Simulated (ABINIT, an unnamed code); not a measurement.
**CsHgF3 (Pm-3m): one start, several treatments of the self-energy**

How much does the gap of CsHgF3 (Pm-3m) depend on the approximation to the self-energy?

Calculated with ABINIT 10.8.3; LDA and many-body steps on it, plane waves.

### 1. The structure

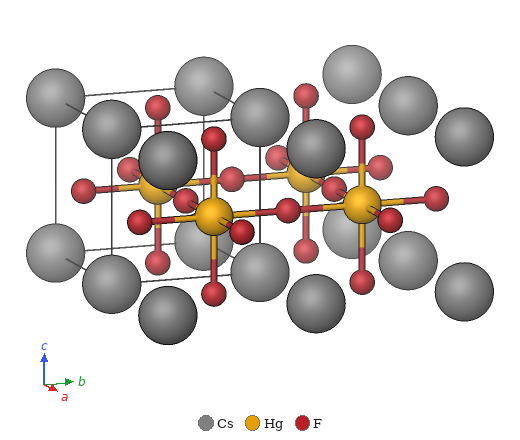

Start, viewed slightly off an axis; caesium grey, mercury orange, fluorine red. 2×2×1 cells are drawn. Some periodic images of atoms are drawn too.

As a file:

```cif
data_structure
_symmetry_space_group_name_H-M 'P 1'
_symmetry_Int_Tables_number 1
_cell_length_a 4.5700
_cell_length_b 4.5700
_cell_length_c 4.5700
_cell_angle_alpha 90.000
_cell_angle_beta 90.000
_cell_angle_gamma 90.000
_cell_volume 95.44
loop_
_atom_site_label
_atom_site_type_symbol
_atom_site_fract_x
_atom_site_fract_y
_atom_site_fract_z
_atom_site_occupancy
Cs1 Cs 0.00000 0.00000 0.00000 1
Hg2 Hg 0.50000 0.50000 0.50000 1
F3 F 0.00000 0.50000 0.50000 1
F4 F 0.50000 0.00000 0.50000 1
F5 F 0.50000 0.50000 0.00000 1
```

The cell and positions come from the Crystallography Open Database and are kept as given unless a step says otherwise. Spin-orbit coupling is left out unless a step names it.

### 2. Empty states on the mesh, 2×2×2 mesh, 198 bands

This step: ABINIT 10.8.3; DFT, LDA, plane waves, norm-conserving pseudopotentials.

The sums over transitions need many empty states on a uniform mesh; this step solves for them.

run.abi reads:

```
acell 3*1.0 Angstrom
rprim 
  4.570000000000 0.000000000000 0.000000000000
  0.000000000000 4.570000000000 0.000000000000
  0.000000000000 0.000000000000 4.570000000000
ntypat 3
znucl 55 80 9
natom 5
typat 1 2 3 3 3
xred 
  0.000000000000 0.000000000000 0.000000000000
  0.500000000000 0.500000000000 0.500000000000
  0.000000000000 0.500000000000 0.500000000000
  0.500000000000 0.000000000000 0.500000000000
  0.500000000000 0.500000000000 0.000000000000
pp_dirpath "pseudos"
pseudos "Cs.upf, Hg.upf, F.upf"
ecut 36
ngkpt 2 2 2
nshiftk 1
shiftk 0 0 0
kptopt 1
chksymbreak 0
iscf -2
irdden 1
istwfk *1
nband 198
nbdbuf 18
tolwfr 1e-09
nstep 60
prtvol 0
indata_prefix "in"
outdata_prefix "out"
tmpdata_prefix "tmp"
```

The run is started by

```bash
> OMP_NUM_THREADS=1 mpirun -n 4 abinit run.abi > log
```

Numbers of over 12 decimals in the logs are rounded to 6 here.

The program printed:

```text
.Version 10.8.3 of ABINIT. v10.8.2 released Aug 2026.

 Symmetries : space group Pm -3 m (#221); Bravais cP (primitive cubic)
[... echo of the input left out ...]
== DATASET  1 ==================================================================
-   mpi_nproc: 4, omp_nthreads: 1 (-1 if OMP is not activated)

--- !DatasetInfo
iteration_state: {dtset: 1, }
dimensions: {natom: 5, nkpt: 4, mband: 198, nsppol: 1, nspinor: 1, nspden: 1, mpw: 6704, }
cutoff_energies: {ecut:  36.0, pawecutdg:  -1.0, }
[...]
2.69730    2.69730    2.69897    2.69897    2.69897    2.71728    2.81623    2.81623
   2.81623    2.83585    2.83585    2.84245    2.84245    2.85040    2.86627    2.86659
   2.86659    2.86659    3.04349    3.04684    3.05521    3.06364
 prteigrs : prtvol=0 or 1, do not print more k-points.

== END DATASET(S) ==============================================================
================================================================================

 -outvars: echo values of variables after computation  --------
            nband         198
             nkpt           4
          spgroup         221
 [... the other variables as echoed above ...]

 Calculation completed.
```

It took 66 s on 4 MPI ranks of Arm Neoverse V1, shared host; peak memory 0.44 GiB; 4.4 min of CPU time.

This step gave:

```
gap                                                           : 0.4452 eV
k of the valence top                                          : 0.5, 0.5, 0
k of the conduction bottom                                    : 0, 0, 0
least direct gap                                              : 2.582 eV
k points computed                                             : 4
lowest point of the top converged band, above the valence top : 70.9586 eV
```

On this mesh the gap is 0.445 eV.

The density comes from a self-consistent run that is not shown.

### 3. Screening, 2×2×2 mesh, 88 bands, screening to 114.3 eV

The RPA dielectric matrix is built and inverted for each q.

This step: RPA screening on LDA, plane waves, norm-conserving pseudopotentials.

Edit run.abi of step 2 so:

```diff
@@ -23,10 +23,11 @@
 chksymbreak 0
-iscf -2
-irdden 1
 istwfk *1
-nband 198
-nbdbuf 18
-tolwfr 1e-09
-nstep 60
-prtvol 0
+occopt 1
+irdwfk 1
+optdriver 3
+nband 88
+ecuteps 4.2
+inclvkb 2
+awtr 1
+symchi 1
 indata_prefix "in"
```

The program printed:

```text
.Version 10.8.3 of ABINIT. v10.8.2 released Aug 2026.

 Symmetries : space group Pm -3 m (#221); Bravais cP (primitive cubic)
[... echo of the input left out ...]
== DATASET  1 ==================================================================
-   mpi_nproc: 4, omp_nthreads: 1 (-1 if OMP is not activated)

--- !DatasetInfo
iteration_state: {dtset: 1, }
dimensions: {natom: 5, nkpt: 4, mband: 88, nsppol: 1, nspinor: 1, nspden: 1, mpw: 6704, }
cutoff_energies: {ecut:  36.0, pawecutdg:  -1.0, }
electrons: {nelect:   5.00000000E+01, charge:   0.00000000E+00, occopt:   1.00000000E+00, tsmear:   1.00000000E-02, }

 SCREENING: Calculation of the susceptibility and dielectric matrices

 Based on a program developped by R.W. Godby, V. Olevano, G. Onida, and L. Reining.
 Incorporated in ABINIT by V. Olevano, G.-M. Rignanese, and M. Torrent.
.Using double precision arithmetic ; gwpc =  8

[... cell and pseudopotentials left out ...]
--------------------------------------------------------------------------------

 ==== K-mesh for the wavefunctions ====
 Number of points in the irreducible wedge :     4
[... list of points left out ...]
 Together with 48 symmetry operations and time-reversal symmetry
 yields     8 points in the full Brillouin Zone.

 ==== Q-mesh for the screening function ====
 Number of points in the irreducible wedge :     4
[... list of points left out ...]
 Together with 48 symmetry operations and time-reversal symmetry
 yields     8 points in the full Brillouin Zone.

 setmesh: FFT mesh size selected  =    32x   32x   32
          total number of points  =        32768

 vcoul_init : cutoff-mode = AUXILIARY_FUNCTION
 q-points for optical limit:   1
     1)      0.000010    0.000020    0.000030

- screening: taking advantage of time-reversal symmetry
- Maximum band index for partially occupied states nbvw = 25
- Remaining bands to be divided among processors   nbcw = 63
- Number of bands treated by each node ~15

 Number of electrons calculated from density =   50.0000; Expected =   50.0000
 average of density, n =  0.077629
 r_s =    1.4542
 omega_plasma =   26.8762 [eV]

 calculating chi0 at frequencies [eV] :
  1    0.000000E+00    0.000000E+00
  2    0.000000E+00    2.687621E+01

--------------------------------------------------------------------------------
  q-point number  1        q = ( 0.000000, 0.000000, 0.000000) [r.l.u.]
--------------------------------------------------------------------------------
[... chi0 elements left out ...]
 For q-point:  0.000010 0.000020 0.000030
  dielectric constant =   3.3567
  dielectric constant without local fields =   3.6031

  Average fulfillment of the sum rule on Im[epsilon] for q-point    1 :     38.82  [%]
[... wings left out ...]
  q-point number  2        q = ( 0.500000, 0.000000, 0.000000) [r.l.u.]
--------------------------------------------------------------------------------
[... chi0 elements left out ...]
  Average fulfillment of the sum rule on Im[epsilon] for q-point    2 :     48.31  [%]

 [... 2 further q-points ...]
```

It took 16 s on 4 MPI ranks; peak memory 0.99 GiB.

This step gave:

| Item | Value |
| --- | --- |
| ε∞ with local fields, on this mesh, along the program's q direction | 3.357 |
| the same without local fields | 3.603 |
| plasma frequency | 26.88 eV |
| plane waves in the screening matrix | 251 |

Local fields lower ε∞ by 7 %. On a Γ-centred mesh this coarse the value itself is usually too large, while a short band sum pulls it down.

### 4. G0W0, Godby-Needs plasmon pole

The self-energy is evaluated for the states that the input lists, and the levels follow from it, in one-shot runs by the linearised quasiparticle equation.

This step: G0W0 on LDA, plane waves, norm-conserving pseudopotentials.

Edit run.abi of step 3 so:

```diff
@@ -26,8 +26,17 @@
 irdwfk 1
-optdriver 3
+optdriver 4
 nband 88
+gwcalctyp 0
+ecutsigx 36
+symsigma 1
+nkptgw 2
+kptgw 
+  0.5000000000 0.5000000000 0.0000000000
+  0.0000000000 0.0000000000 0.0000000000
+bdgw 
+  23 27
+  23 28
 ecuteps 4.2
-inclvkb 2
-awtr 1
-symchi 1
+irdscr 1
+ppmodel 1
 indata_prefix "in"
```

The program printed:

```text
.Version 10.8.3 of ABINIT. v10.8.2 released Aug 2026.

 Symmetries : space group Pm -3 m (#221); Bravais cP (primitive cubic)
[... echo of the input left out ...]
== DATASET  1 ==================================================================
-   mpi_nproc: 4, omp_nthreads: 1 (-1 if OMP is not activated)

--- !DatasetInfo
iteration_state: {dtset: 1, }
dimensions: {natom: 5, nkpt: 4, mband: 88, nsppol: 1, nspinor: 1, nspden: 1, mpw: 6704, }
cutoff_energies: {ecut:  36.0, pawecutdg:  -1.0, }
electrons: {nelect:   5.00000000E+01, charge:   0.00000000E+00, occopt:   1.00000000E+00, tsmear:   1.00000000E-02, }

 SIGMA: Calculation of the GW corrections

 Based on a program developped by R.W. Godby, V. Olevano, G. Onida, and L. Reining.
 Incorporated in ABINIT by V. Olevano, G.-M. Rignanese, and M. Torrent.
.Using double precision arithmetic ; gwpc =  8

[... cell and pseudopotentials left out ...]
--------------------------------------------------------------------------------

 ==== K-mesh for the wavefunctions ====
 Number of points in the irreducible wedge :     4
[... list of points left out ...]
 Together with 48 symmetry operations and time-reversal symmetry
 yields     8 points in the full Brillouin Zone.

 ==== Q-mesh for screening function ====
 Number of points in the irreducible wedge :     4
[... list of points left out ...]
 Together with 48 symmetry operations and time-reversal symmetry
 yields     8 points in the full Brillouin Zone.

 vcoul_init : cutoff-mode = AUXILIARY_FUNCTION
 q-points for optical limit:   1
     1)      0.000010    0.000020    0.000030
 setmesh: FFT mesh size selected  =    48x   48x   48
          total number of points  =       110592

 Number of electrons calculated from density =   50.0000; Expected =   50.0000
 average of density, n =  0.077629
 r_s =    1.4542
 omega_plasma =   26.8762 [eV]

 === KS Band Gaps ===
  >>>> For spin  1
   Minimum direct gap =   2.5823 [eV], located at k-point      :   0.0000  0.0000  0.0000
   Fundamental gap    =   0.4452 [eV], Top of valence bands at :   0.5000  0.5000  0.5000
                                       Bottom of conduction at :   0.0000  0.0000  0.0000
 SIGMA fundamental parameters:
 PLASMON POLE MODEL  1
 number of plane-waves for SigmaX                 6667
 number of plane-waves for SigmaC and W            251
 number of plane-waves for wavefunctions          6667
 number of bands                                    88
 number of independent spin polarizations            1
 number of spinorial components                      1
 number of k-points in IBZ                           4
 number of q-points in IBZ                           4
 number of symmetry operations                      48
 number of k-points in BZ                            8
 number of q-points in BZ                            8
 number of frequencies for dSigma/dE                 9
 frequency step for dSigma/dE [eV]                0.25
 number of omega for Sigma on real axis              0
 max omega for Sigma on real axis  [eV]           0.00
 zcut for avoiding poles [eV]                     0.10

 EPSILON^-1 parameters (SCR file):
 dimension of the eps^-1 matrix on file            251
 dimension of the eps^-1 matrix used               251
 number of plane-waves for wavefunctions          6667
 number of bands                                    88
 number of q-points in IBZ                           4
 number of frequencies                               2
 number of real frequencies                          1
 number of imag frequencies                          1

 matrix elements of self-energy operator (all in [eV])

 Perturbative Calculation

--- !SelfEnergy_ee
iteration_state: {dtset: 1, }
kpoint     : [   0.500,    0.500,    0.000, ]
spin       : 1
KS_gap     :    4.095
QP_gap     :    6.295
Delta_QP_KS:    2.199
data: !SigmaeeData |
     Band     E0 <VxcDFT>   SigX SigC(E0)      Z dSigC/dE  Sig(E)    E-E0       E
       23   0.449 -22.195 -29.534   6.158   0.768  -0.302 -23.101  -0.906  -0.457
       24   0.449 -22.195 -29.534   6.158   0.768  -0.302 -23.101  -0.906  -0.457
       25   2.484 -24.708 -29.992   4.885   0.791  -0.264 -25.024  -0.316   2.168
       26   6.579 -18.573 -13.877  -2.363   0.808  -0.238 -16.689   1.883   8.463
       27  10.255 -10.770  -5.905  -2.911   0.854  -0.171  -9.101   1.669  11.925

--- !SelfEnergy_ee
iteration_state: {dtset: 1, }
kpoint     : [   0.000,    0.000,    0.000, ]
spin       : 1
KS_gap     :    2.582
QP_gap     :    5.122
Delta_QP_KS:    2.540
data: !SigmaeeData |
     Band     E0 <VxcDFT>   SigX SigC(E0)      Z dSigC/dE  Sig(E)    E-E0       E
       23   0.347 -21.417 -28.704   6.066   0.761  -0.314 -22.346  -0.929  -0.582
       24   0.347 -21.417 -28.704   6.066   0.761  -0.314 -22.346  -0.929  -0.582
       25   0.347 -21.417 -28.704   6.066   0.761  -0.314 -22.346  -0.929  -0.582
       26   2.929 -13.755  -9.034  -2.807   0.841  -0.188 -12.144   1.610   4.540
       27   8.932  -8.337  -3.578  -3.094   0.868  -0.152  -6.892   1.445  10.378
       28   8.932  -8.337  -3.578  -3.094   0.868  -0.152  -6.892   1.445  10.378

== END DATASET(S) ==============================================================
================================================================================

 -outvars: echo values of variables after computation  --------
           etotal      0.0000000000E+00
            nband          88
             nkpt           4
          spgroup         221
 [... the other variables as echoed above ...]

 Calculation completed.
```

Wall time 8.4 s (4 MPI ranks); peak memory 0.81 GiB.

Numbers from this step:

* G0W0 gap on the points computed: 2.372 eV
* starting gap on the mesh: 0.4452 eV
* k of the valence top: 0.5, 0.5, 0
* k of the conduction bottom: 0, 0, 0
* Z at the valence top: 0.791
* Z at the conduction bottom: 0.841
* least direct G0W0 gap on the computed points: 5.122 eV

The gap on the mesh goes from 0.45 eV to 2.37 eV, a correction of +1.93 eV.

### 5. G0W0, Hybertsen-Louie plasmon pole

Edit run.abi of step 4 so:

```diff
@@ -40,3 +40,3 @@
 irdscr 1
-ppmodel 1
+ppmodel 2
 indata_prefix "in"
```

The program printed:

```text
.Version 10.8.3 of ABINIT. v10.8.2 released Aug 2026.

 Symmetries : space group Pm -3 m (#221); Bravais cP (primitive cubic)
[... echo of the input left out ...]
== DATASET  1 ==================================================================
-   mpi_nproc: 4, omp_nthreads: 1 (-1 if OMP is not activated)

--- !DatasetInfo
iteration_state: {dtset: 1, }
dimensions: {natom: 5, nkpt: 4, mband: 88, nsppol: 1, nspinor: 1, nspden: 1, mpw: 6704, }
cutoff_energies: {ecut:  36.0, pawecutdg:  -1.0, }
electrons: {nelect:   5.00000000E+01, charge:   0.00000000E+00, occopt:   1.00000000E+00, tsmear:   1.00000000E-02, }

 SIGMA: Calculation of the GW corrections

 Based on a program developped by R.W. Godby, V. Olevano, G. Onida, and L. Reining.
 Incorporated in ABINIT by V. Olevano, G.-M. Rignanese, and M. Torrent.
.Using double precision arithmetic ; gwpc =  8

[... cell and pseudopotentials left out ...]
--------------------------------------------------------------------------------

 ==== K-mesh for the wavefunctions ====
 Number of points in the irreducible wedge :     4
[... list of points left out ...]
 Together with 48 symmetry operations and time-reversal symmetry
 yields     8 points in the full Brillouin Zone.

 ==== Q-mesh for screening function ====
 Number of points in the irreducible wedge :     4
[... list of points left out ...]
 Together with 48 symmetry operations and time-reversal symmetry
 yields     8 points in the full Brillouin Zone.

 vcoul_init : cutoff-mode = AUXILIARY_FUNCTION
 q-points for optical limit:   1
     1)      0.000010    0.000020    0.000030
 setmesh: FFT mesh size selected  =    48x   48x   48
          total number of points  =       110592

 Number of electrons calculated from density =   50.0000; Expected =   50.0000
[...]
number of omega for Sigma on real axis              0
 max omega for Sigma on real axis  [eV]           0.00
 zcut for avoiding poles [eV]                     0.10

 EPSILON^-1 parameters (SCR file):
 dimension of the eps^-1 matrix on file            251
 dimension of the eps^-1 matrix used               251
 number of plane-waves for wavefunctions          6667
 number of bands                                    88
 number of q-points in IBZ                           4
 number of frequencies                               2
 number of real frequencies                          1
 number of imag frequencies                          1

 matrix elements of self-energy operator (all in [eV])

 Perturbative Calculation

--- !SelfEnergy_ee
iteration_state: {dtset: 1, }
kpoint     : [   0.500,    0.500,    0.000, ]
spin       : 1
KS_gap     :    4.095
QP_gap     :    6.674
Delta_QP_KS:    2.579
data: !SigmaeeData |
     Band     E0 <VxcDFT>   SigX SigC(E0)      Z dSigC/dE  Sig(E)    E-E0       E
       23   0.449 -22.195 -29.534   5.317   0.865  -0.156 -23.944  -1.749  -1.299
       24   0.449 -22.195 -29.534   5.317   0.865  -0.156 -23.944  -1.749  -1.299
       25   2.484 -24.708 -29.992   4.564   0.874  -0.144 -25.337  -0.629   1.855
[...]
--- !SelfEnergy_ee
iteration_state: {dtset: 1, }
kpoint     : [   0.000,    0.000,    0.000, ]
spin       : 1
KS_gap     :    2.582
QP_gap     :    5.846
Delta_QP_KS:    3.263
data: !SigmaeeData |
     Band     E0 <VxcDFT>   SigX SigC(E0)      Z dSigC/dE  Sig(E)    E-E0       E
[...]
27   8.932  -8.337  -3.578  -3.339   0.903  -0.107  -7.054   1.283  10.215
       28   8.932  -8.337  -3.578  -3.339   0.903  -0.107  -7.054   1.283  10.215

== END DATASET(S) ==============================================================
================================================================================

 -outvars: echo values of variables after computation  --------
           etotal      0.0000000000E+00
            nband          88
             nkpt           4
          spgroup         221
 [... the other variables as echoed above ...]

 Calculation completed.
```

Wall time 8.2 s (4 MPI ranks); peak memory 0.8 GiB; 32 s of CPU time.

This step gave:

```
G0W0 gap on the points computed              : 2.504 eV
starting gap on the mesh                     : 0.4452 eV
k of the valence top                         : 0.5, 0.5, 0
k of the conduction bottom                   : 0, 0, 0
Z at the valence top                         : 0.874
Z at the conduction bottom                   : 0.892
least direct G0W0 gap on the computed points : 5.845 eV
```

Against G0W0 in ABINIT (2×2×2 mesh, 88 bands, screening to 114.3 eV, Godby-Needs plasmon pole), the gap moves by +0.132 eV.

### 6. G0W0, Engel-Farid plasmon pole

Edit run.abi of step 5 so:

```diff
@@ -40,3 +40,3 @@
 irdscr 1
-ppmodel 2
+ppmodel 4
 indata_prefix "in"
```

The program printed:

```text
.Version 10.8.3 of ABINIT. v10.8.2 released Aug 2026.

 Symmetries : space group Pm -3 m (#221); Bravais cP (primitive cubic)
[... echo of the input left out ...]
== DATASET  1 ==================================================================
-   mpi_nproc: 4, omp_nthreads: 1 (-1 if OMP is not activated)

--- !DatasetInfo
iteration_state: {dtset: 1, }
dimensions: {natom: 5, nkpt: 4, mband: 88, nsppol: 1, nspinor: 1, nspden: 1, mpw: 6704, }
cutoff_energies: {ecut:  36.0, pawecutdg:  -1.0, }
[...]
Band     E0 <VxcDFT>   SigX SigC(E0)      Z dSigC/dE  Sig(E)    E-E0       E
[...]
27   8.932  -8.337  -3.578  -3.147   0.878  -0.140  -6.923   1.415  10.347
       28   8.932  -8.337  -3.578  -3.147   0.878  -0.140  -6.923   1.415  10.347

== END DATASET(S) ==============================================================
================================================================================

 -outvars: echo values of variables after computation  --------
           etotal      0.0000000000E+00
            nband          88
             nkpt           4
          spgroup         221
 [... the other variables as echoed above ...]

 Calculation completed.
```

Elapsed: 6.1 s, on 4 MPI ranks; peak memory 0.53 GiB.

Numbers from this step:

```yaml
g0w0_gap_on_the_points_computed: 2.168 eV
starting_gap_on_the_mesh: 0.4452 eV
k_of_the_valence_top: 0.5, 0.5, 0
k_of_the_conduction_bottom: 0, 0, 0
least_direct_g0w0_gap_on_the_computed_points: 5.055 eV
```

Against G0W0 in ABINIT (2×2×2 mesh, 88 bands, screening to 114.3 eV, Godby-Needs plasmon pole), the gap moves by −0.204 eV.

(Continued in part 2 of 2.)

[Paths, hosts, dates, memory and timing lines, banners, echoed tables and standing remarks are left out of the program output.]

[Logs are printed without paths, hosts, clocks, repeated set-up lines and the standing remarks that a program may print on its own settings, such as how far it seeks lower states.]

[Runs of the session that timed out or met a known fault of the program may be left out.]

[Hosts, paths, dates, database ids (printed as entryN), source tags and the programs' standing remarks are cut or masked in the printed files.]

[G0W0 gaps are taken among the corrected bands and points alone; a level outside them can change the order at an edge.]

[Where the unnamed code stands beside ABINIT at settings called matched, ABINIT's density can come from a denser mesh and the files from another edition; pairs whose starting gaps differed by over 0.03 eV were left out, so agreement reads better than it is.]
